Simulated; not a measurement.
# AlPN (quartet): correlated methods under varied settings

What do other methods and options give for AlPN (quartet) at this geometry, and how long do they take?

Computed with an electronic-structure code, Gaussian basis. Level: the settings change from run to run.

31 further runs of the same task are left out: 10 for a known fault of the program, 8 that didn't finish, 13 set aside as unsound or not needed.

## Step 1: What is computed

The geometry is a PBE0/def2-TZVP stationary point (not a proven minimum) of the parent state, kept for this charge and spin.

3 atoms, charge 0, spin multiplicity 4.

Atoms are counted from 1 here; the program's logs count them from 0.

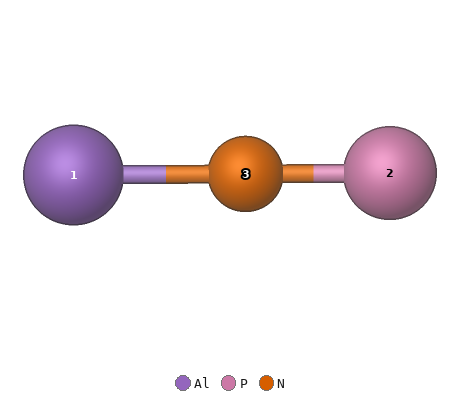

The geometry (aluminium purple, phosphorus pink, nitrogen orange); atoms are numbered from 1 in the order of the file.

Geometry (Å):

```xyz
3
charge 0, multiplicity 4
Al    0.0000    0.0000    1.7238
P     0.0000    0.0000   -1.6260
N     0.0000    0.0000   -0.0978
```

## Step 2: BCCD/STO-3G

Contents of in.yaml:

```yaml
crystal:
  periodic: [false, false, false]
  atoms:
    - {symbol: Al, position_ang: [0.000000, 0.000000, 1.723793]}
    - {symbol: P, position_ang: [0.000000, 0.000000, -1.626028]}
    - {symbol: N, position_ang: [0.000000, 0.000000, -0.097765]}
basis:
  gaussian: {orbitals: STO-3G}
magnetization: {spin_polarized: true, initial_magnetization: 3}
hamiltonian: {xc: {name: r2SCAN}}
correlation: {method: bccd, electrons: all, diis_vectors: 12}
scf: {lower_state_search: off}
```

Command:

```bash
> dft run in.yaml --threads 1 --pin off --events-out ev --progress --plain --max-ram 2393MiB
```

Log, cut to the lines that bear on the results:

```text
Functional definition: r2SCAN
  name "r2SCAN"
  cite "Furness, Kaplan, Ning, Perdew & Sun, J. Phys. Chem. Lett. 11, 8208 (2020) doi:10.1021/acs.jpclett.0c02405"
  cite "Furness, Kaplan, Ning, Perdew & Sun, J. Phys. Chem. Lett. 11, 9248 (2020) doi:10.1021/acs.jpclett.0c03077"
  parent r2scan
[...]
255 factors; integrals over basis functions are off by at most 1.9e-5 eV
[...]
mean field -17164.37136018 eV, -630.7790130577 hartree, gradient 1.6e-6 eV, S^2 3.771611; 0 other end points of the search recorded, 0 dependent functions left out
reference -17128.42691106 eV, -629.4580789166 hartree; 19, 16 occupied and 4, 7 virtual orbitals, 255 factors
second order -4.83815903 eV of doubles, -0.32997989 eV of singles
cycle   1  -4.28222423 eV  change    6.7e-1 eV  update   1.9e-1
[...]
cycle  12  -4.85809814 eV  change    1.8e-5 eV  update   2.9e-5
WARN: these amplitudes may be one of several solutions (largest doubles amplitude 0.16, level shift 0.74 eV)
Total energy: -17133.28500920 eV, -629.6366107305 hartree
Checks for a lower state left out: stability, starts, cluster_reference, orbital_swaps, neighbouring_geometries, increment
```

It took 2.3 s on 1 thread of AMD EPYC, shared host.

From the report: ⟨S²⟩ of the determinant 3.772 (pure quartet: 3.75); correlation -4.8581 eV; largest double amplitude 0.16. The report flags that the cluster equations may have other roots.

## Step 3: MP2 on ROHF/def2-SVP

Contents of in.yaml:

```yaml
crystal:
  periodic: [false, false, false]
  atoms:
    - {symbol: Al, position_ang: [0.000000, 0.000000, 1.723793]}
    - {symbol: P, position_ang: [0.000000, 0.000000, -1.626028]}
    - {symbol: N, position_ang: [0.000000, 0.000000, -0.097765]}
basis:
  gaussian: {orbitals: def2-SVP}
magnetization: {spin_polarized: false, initial_magnetization: 3}
correlation: {method: mp2, electrons: all}
```

Same command.

Log, cut to the lines that bear on the results:

```text
Functional definition: HF
  name "HF"
  cite "Fock, Z. Phys. 61, 126 (1930) doi:10.1007/BF01340294"
  parent pbe
[...]
456 factors; integrals over basis functions are off by at most 1.1e-3 eV
[...]
mean field -17327.85385056 eV, -636.7868837671 hartree, gradient 9.3e-7 eV, S^2 3.750000; 13 other end points of the search recorded, 0 dependent functions left out
[...]
reference -17327.85385056 eV, -636.7868837671 hartree; 19, 16 occupied and 31, 34 virtual orbitals, 456 factors
second order -8.39360928 eV of doubles, -0.08901874 eV of singles
Total energy: -17336.33647858 eV, -637.0986145968 hartree
```

Run time: 11 s. Hardware: 1 thread of AMD EPYC, shared host.

## Step 4: CCSD on UHF/6-31G

Edit in.yaml of step 3 so:

```diff
@@ -7,4 +7,4 @@
 basis:
-  gaussian: {orbitals: def2-SVP}
-magnetization: {spin_polarized: false, initial_magnetization: 3}
-correlation: {method: mp2, electrons: all}
+  gaussian: {orbitals: 6-31G}
+magnetization: {spin_polarized: true, initial_magnetization: 3}
+correlation: {method: ccsd, electrons: valence, diis_vectors: 1}
```

The command is unchanged.

Log, cut to the lines that bear on the results:

```text
Functional definition: HF
  name "HF"
  cite "Fock, Z. Phys. 61, 126 (1930) doi:10.1007/BF01340294"
  parent pbe
[...]
410 factors; integrals over basis functions are off by at most 1.0e-4 eV
[...]
mean field -17331.86711347 eV, -636.9343684585 hartree, gradient 6.9e-6 eV, S^2 4.083854; 14 other end points of the search recorded, 0 dependent functions left out
determinant -17331.86711347 eV, -636.9343684585 hartree, with singles and doubles -17337.09047355 eV, -637.1263234011 hartree
determinant -17331.84327855 eV, -636.9334925415 hartree, with singles and doubles -17337.08983232 eV, -637.1262998361 hartree
determinant -17331.03603310 eV, -636.9038268182 hartree, with singles and doubles -17335.17375633 eV, -637.0558853422 hartree
determinant -17330.77054747 eV, -636.8940704014 hartree, with singles and doubles -17335.65818432 eV, -637.0736877427 hartree
determinant -17329.44084727 eV, -636.8452048202 hartree, with singles and doubles -17335.17162510 eV, -637.0558070209 hartree
determinant -17331.86711347 eV, -636.9343684585 hartree, with singles and doubles -17337.09894192 eV, -637.1266346080 hartree
determinant -17331.84327855 eV, -636.9334925415 hartree, with singles and doubles -17337.09724688 eV, -637.1265723161 hartree
11 core orbitals not correlated: weight in the atoms' cores, before any rotation towards them, 1.000 or more for the frozen orbitals, at most 0.000 for the correlated occupied ones
reference -17331.84327855 eV, -636.9334925415 hartree; 8, 5 occupied and 16, 19 virtual orbitals, 410 factors
second order -4.64561212 eV of doubles, -0.00000000 eV of singles
cycle   1  -5.25396559 eV  change    2.7e-6 eV  update   1.7e-6
WARN: the results are in doubt because among natural orbitals full CI differs from the method by -0.090 eV
Total energy: -17337.09724415 eV, -637.1265722158 hartree
In doubt: among natural orbitals full CI differs from the method by -0.090 eV
```

Wall time 14 s (1 thread of AMD EPYC, shared host).

From the report: ⟨S²⟩ of the determinant 4.126 (pure quartet: 3.75); correlation -5.2540 eV; T1 0.055; largest double amplitude 0.12. The program marks this result as in doubt; its last lines say why.

## Step 5: MP2 on UHF/def2-SVP

Edit in.yaml of step 4 so:

```diff
@@ -7,4 +7,4 @@
 basis:
-  gaussian: {orbitals: 6-31G}
+  gaussian: {orbitals: def2-SVP, point_charges: [{charge: -1.00, position_ang: [3.100, 0.304, -0.729]}]}
 magnetization: {spin_polarized: true, initial_magnetization: 3}
-correlation: {method: ccsd, electrons: valence, diis_vectors: 1}
+correlation: {method: mp2, electrons: valence}
```

Launched as before.

Log, cut to the lines that bear on the results:

```text
Functional definition: HF
  name "HF"
  cite "Fock, Z. Phys. 61, 126 (1930) doi:10.1007/BF01340294"
  parent pbe
[...]
456 factors; integrals over basis functions are off by at most 1.1e-3 eV
[...]
mean field -17328.38899391 eV, -636.8065499221 hartree, gradient 9.3e-6 eV, S^2 4.253082; 13 other end points of the search recorded, 0 dependent functions left out
11 core orbitals not correlated: weight in the atoms' cores, before any rotation towards them, 1.000 or more for the frozen orbitals, at most 0.000 for the correlated occupied ones
reference -17328.38899391 eV, -636.8065499221 hartree; 8, 5 occupied and 31, 34 virtual orbitals, 456 factors
second order -7.16389312 eV of doubles, -0.00000000 eV of singles
Total energy: -17335.55288703 eV, -637.0698181384 hartree
```

Run time: 9 s. Hardware: 1 thread of AMD EPYC, shared host.

From the report: ⟨S²⟩ of the determinant 4.253 (pure quartet: 3.75). The determinant is far from a pure spin state, so its energy mixes those of several spin states (harmless only where they are near-degenerate, as at dissociation).

## Step 6: CCSD(T)/6-31G*

Contents of in.yaml:

```yaml
crystal:
  periodic: [false, false, false]
  atoms:
    - {symbol: Al, position_ang: [0.000000, 0.000000, 1.723793]}
    - {symbol: P, position_ang: [0.000000, 0.000000, -1.626028]}
    - {symbol: N, position_ang: [0.000000, 0.000000, -0.097765]}
basis:
  gaussian: {orbitals: "6-31G*"}
magnetization: {spin_polarized: false, initial_magnetization: 3}
hamiltonian: {xc: {name: B3LYP}}
correlation: {method: ccsd_t, electrons: outside_noble_gas, diis_vectors: 12}
scf: {omitted_lower_state_checks: [cluster_reference]}
```

The command is unchanged.

Log, cut to the lines that bear on the results:

```text
Functional definition: B3LYP
  name "B3LYP"
  cite "Stephens, Devlin, Chabalowski & Frisch, J. Phys. Chem. 98, 11623 (1994) doi:10.1021/j100096a001"
  cite "Becke, Phys. Rev. A 38, 3098 (1988) doi:10.1103/PhysRevA.38.3098"
  cite "Lee, Yang & Parr, Phys. Rev. B 37, 785 (1988) doi:10.1103/PhysRevB.37.785"
  cite "Vosko, Wilk & Nusair, Can. J. Phys. 58, 1200 (1980) doi:10.1139/p80-159"
[...]
469 factors; integrals over basis functions are off by at most 8.0e-4 eV
[...]
mean field -17372.66781435 eV, -638.4337665601 hartree, gradient 1.7e-6 eV, S^2 3.750000; 2 other end points of the search recorded, 0 dependent functions left out
11 core orbitals not correlated: weight in the atoms' cores, before any rotation towards them, 1.000 or more for the frozen orbitals, at most 0.000 for the correlated occupied ones
reference -17332.47435884 eV, -636.9566843145 hartree; 8, 5 occupied and 34, 37 virtual orbitals, 469 factors
second order -9.16678102 eV of doubles, -0.43536917 eV of singles
cycle   1  -8.65627238 eV  change    9.4e-1 eV  update   1.5e-1
[...]
cycle  14  -9.26730254 eV  change    4.7e-6 eV  update   5.2e-6
perturbative correction -0.53702950 eV, -0.0197354703 hartree
Total energy: -17342.27869089 eV, -637.3169868716 hartree
Checks for a lower state left out: cluster_reference
```

It took 6 s on 1 thread of AMD EPYC, shared host.

From the report: correlation -9.8043 eV; T1 0.035; largest double amplitude 0.12. The orbitals are Kohn-Sham ones, so correlation energy and T1 don't compare with those on Hartree-Fock orbitals.

## Step 7: CCSD(T)/cc-pVDZ

Contents of in.yaml:

```yaml
crystal:
  periodic: [false, false, false]
  atoms:
    - {symbol: Al, position_ang: [0.000000, 0.000000, 1.723793]}
    - {symbol: P, position_ang: [0.000000, 0.000000, -1.626028]}
    - {symbol: N, position_ang: [0.000000, 0.000000, -0.097765]}
basis:
  gaussian: {orbitals: cc-pVDZ}
magnetization: {spin_polarized: true, initial_magnetization: 3}
hamiltonian: {xc: {name: r2SCAN}}
correlation: {method: ccsd_t, electrons: valence}
output: {forces: true}
```

Launched as before.

Log, cut to the lines that bear on the results:

```text
Functional definition: r2SCAN
  name "r2SCAN"
  cite "Furness, Kaplan, Ning, Perdew & Sun, J. Phys. Chem. Lett. 11, 8208 (2020) doi:10.1021/acs.jpclett.0c02405"
  cite "Furness, Kaplan, Ning, Perdew & Sun, J. Phys. Chem. Lett. 11, 9248 (2020) doi:10.1021/acs.jpclett.0c03077"
  parent r2scan
[...]
510 factors; integrals over basis functions are off by at most 9.6e-4 eV
[...]
mean field -17370.73228095 eV, -638.3626370197 hartree, gradient 3.2e-6 eV, S^2 3.780527; 4 other end points of the search recorded, 0 dependent functions left out
11 core orbitals not correlated: weight in the atoms' cores, before any rotation towards them, 1.000 or more for the frozen orbitals, at most 0.000 for the correlated occupied ones
reference -17333.73224544 eV, -637.0029107940 hartree; 8, 5 occupied and 31, 34 virtual orbitals, 510 factors
second order -9.00735933 eV of doubles, -0.27918030 eV of singles
cycle   1  -8.49711059 eV  change    7.9e-1 eV  update   1.3e-1
[...]
cycle  15  -9.03687877 eV  change    3.1e-6 eV  update   1.8e-6
perturbative correction -0.53466045 eV, -0.0196484092 hartree
[...]
Total energy: -17343.30378466 eV, -637.3546583726 hartree
Atom 0 at     0.000000     0.000000     1.723793 Å, force    -0.000000    -0.000000    -0.967091 eV/Å
Atom 1 at     0.000000     0.000000    -1.626028 Å, force    -0.000000     0.000000    -3.051878 eV/Å
Atom 2 at     0.000000     0.000000    -0.097765 Å, force     0.000000    -0.000000     4.018968 eV/Å
Dipole moment:     0.000000     0.000000     0.252877 e Å
```

It took 22 s on 1 thread of AMD EPYC, shared host.

From the report: ⟨S²⟩ of the determinant 3.781 (pure quartet: 3.75); correlation -9.5715 eV; T1 0.015; largest double amplitude 0.13. The orbitals are Kohn-Sham ones, so correlation energy and T1 don't compare with those on Hartree-Fock orbitals.

## Step 8: The runs in one table

 † marks a result that the program doubts.

```
                                      level         correlated  functions  energy (eV)   time
         BCCD/STO-3G (on r2SCAN orbitals) †                all         23  -17133.2850  2.3 s
                       MP2 on ROHF/def2-SVP                all         50  -17336.3365   11 s
                        CCSD on UHF/6-31G †            valence         35  -17337.0972   14 s
MP2 on UHF/def2-SVP (beside a point charge)            valence         50  -17335.5529    9 s
         CCSD(T)/6-31G* (on B3LYP orbitals)  outside noble gas         53  -17342.2787    6 s
       CCSD(T)/cc-pVDZ (on r2SCAN orbitals)            valence         50  -17343.3038   22 s
```

## Step 9: What came out

| quantity | value |
| --- | --- |
| runs | 6 |
| quickest | BCCD/STO-3G (on r2SCAN orbitals) †, 2.3 s |
| slowest | CCSD(T)/cc-pVDZ (on r2SCAN orbitals), 22 s |

What this shows: Total energies in different bases, with other cores or another treatment of relativity can't be set against each other. CCSD(T)/cc-pVDZ (on r2SCAN orbitals) took 10 times as long as BCCD/STO-3G (on r2SCAN orbitals) †; the jobs differ in more than the method.
